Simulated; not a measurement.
## Single-point calculation, with input and output: Si2H6

- system: Si2H6
- method: RKS SPW92 (LDA)/def2-TZVPP

The geometry comes from this level: PBE0-D4/def2-TZVP.

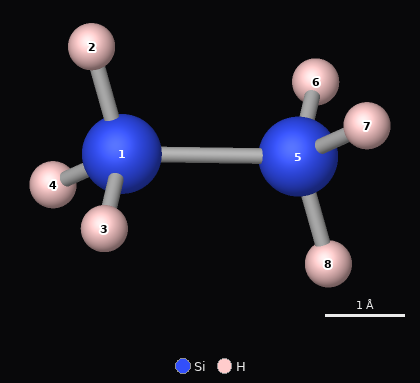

**Figure 1.** The structure (ball-and-stick view, seen at a tilt; atoms are numbered from 1 in the order of the input). Bond lengths as drawn: H–Si 1.49 Å and Si–Si 2.34 Å.

The input:
```yaml
crystal:
  periodic: [false, false, false]
  atoms:
    - {symbol: Si, position_ang: [-0.424419, -0.528109, 1.228058]}
    - {symbol: H, position_ang: [0.341332, 0.541520, 1.922904]}
    - {symbol: H, position_ang: [0.520233, -1.334552, 0.409198]}
    - {symbol: H, position_ang: [-1.042034, -1.413195, 2.251985]}
    - {symbol: Si, position_ang: [-2.077262, 0.412346, -0.132884]}
    - {symbol: H, position_ang: [-3.022314, 1.218271, 0.686029]}
    - {symbol: H, position_ang: [-1.459711, 1.297907, -1.156411]}
    - {symbol: H, position_ang: [-2.842568, -0.657252, -0.828219]}
basis:
  gaussian: {orbitals: def2-TZVPP}
hamiltonian: {xc: lda}
```

Run on 8 threads of Intel Xeon @ 2.50GHz, 180 GiB of memory available, shared host.

Launched with:
```bash
dft run in.yaml --threads 8 --pin off --events-out ev --progress --plain --max-ram 19148MiB
```

What the program printed:
```
Functional definition: SPW92
  name "SPW92"
  cite "Dirac, Proc. Camb. Phil. Soc. 26, 376 (1930) doi:10.1017/S0305004100016108"
  cite "Slater, Phys. Rev. 81, 385 (1951) doi:10.1103/PhysRev.81.385"
  cite "Perdew & Wang, Phys. Rev. B 45, 13244 (1992) doi:10.1103/PhysRevB.45.13244"
  exchange = slater_x
  correlation = pw_c
930 factors; their error is unknown
mean field evaluation 1: about -15786.4784 eV, gradient 2.0e1 eV
mean field evaluation 2: about -15787.4704 eV, gradient 1.3e1 eV
mean field evaluation 4: about -15788.0693 eV, gradient 6.5e-1 eV
mean field evaluation 8: about -15788.0366 eV, gradient 4.6e-3 eV
mean field -15788.03658057 eV, -580.1996428203 hartree, gradient 1.2e-5 eV, S^2 0.000000; 0 other end points of the search recorded, 0 dependent functions left out
reference -15788.03662169 eV, -580.1996443315 hartree; 17, 17 occupied and 151, 151 virtual orbitals, 930 factors
Total energy: -15788.03662169 eV, -580.1996443315 hartree
```

Summary:

```csv
quantity,value
outcome,converged
total energy,−15788.0366 eV
SCF solution under orbital rotations,stable
wall time,1.8 s (CPU time 3.9 s)
peak memory,0.62 GiB
```
